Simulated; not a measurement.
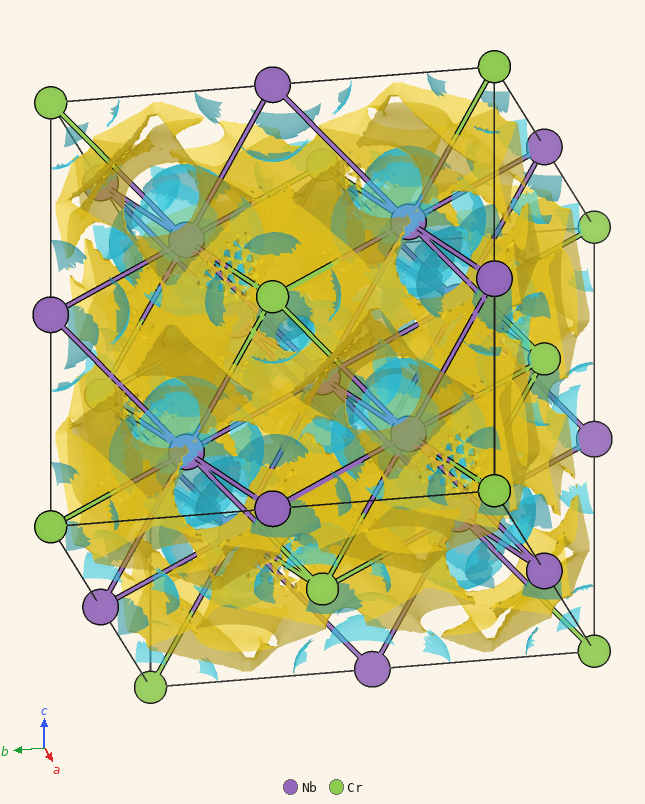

Figure 1: Nb3Cr. Deformation density (self-consistent density less superposed neutral spherical atoms): yellow surfaces at +0.05 and cyan ones at −0.05 e/Å³, in the conventional cell seen at an oblique angle (the regions close to the nuclei are left out). Cores are masked to 1.0 Å (Nb) and 0.9 Å (Cr).

Space group Fm-3m; the calculation finds a residual pressure of about −2 GPa at this fixed cell; computed without spin polarisation. The cell comes from a database of computed structures, not from a measurement.

Theory: DFT PBE, scalar-relativistic, plane waves, PAW.

Core electrons are frozen (PAW), so the fields are smoothed inside the atomic spheres.

Input file:

```
crystal:
  lattice:
    - [0.0, 3.218895, 3.218895]
    - [3.218895, 0.0, 3.218895]
    - [3.218895, 3.218895, 0.0]
  atoms:
    - { symbol: Nb, position: [0.75, 0.75, 0.75] }
    - { symbol: Nb, position: [0.25, 0.25, 0.25] }
    - { symbol: Nb, position: [0.5, 0.5, 0.5] }
    - { symbol: Cr, position: [0.0, 0.0, 0.0] }
basis:
  ecutwfc: 420
  fft_grid_basis: typed
kpoints:
  mp_grid: { grid: [10, 10, 10] }
hamiltonian:
  xc: pbe
  pseudopotentials: { kind: paw }
scf:
  occupations: { method: gaussian, width: 0.05 }
output:
  forces: true
  stress: true
  eigenvalues: true
  bader: true
  write_density: true
  volumetric_format: npy
  elf: true
```

Command:

```sh
dft run input.yaml --threads 1 --pin off --max-ram 2560MiB --backend cpu --events-out ev --progress --plain --runs-dir out
```

The picture shows the conventional cell (a = 6.44 Å, b = 6.44 Å, c = 6.44 Å, α = 90.00°, β = 90.00°, γ = 90.00°).

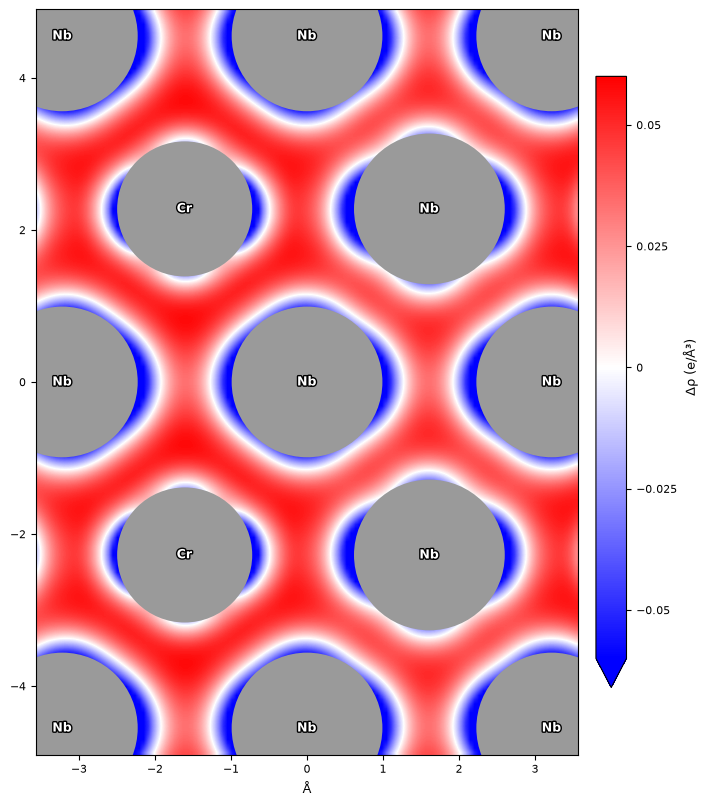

Also shown: a map on the (101) plane of the conventional cell, with grey discs over the atomic cores.

Q: Read the map: where is density gained and where lost?

A: Nb–Nb (2.79 Å): Δρ is +0.04 e/Å³ at the midpoint. Cr–Nb (2.79 Å): Δρ is +0.05 e/Å³ at the midpoint. Over the whole cell, outside the masked cores, the largest gain, 0.06 e/Å³, lies 1.6 Å from a chromium nucleus and 1.8 Å from a niobium one, and the largest loss lies at the edge of the masked core of Nb. In all about 0.41 e an atom is rearranged against the free atoms.

Q: Does the calculation give a gap?

A: It is metallic at this level of theory.

The run took 42 s on 1 thread of Arm Neoverse N1, on a shared host, peak memory 0.38 GiB.
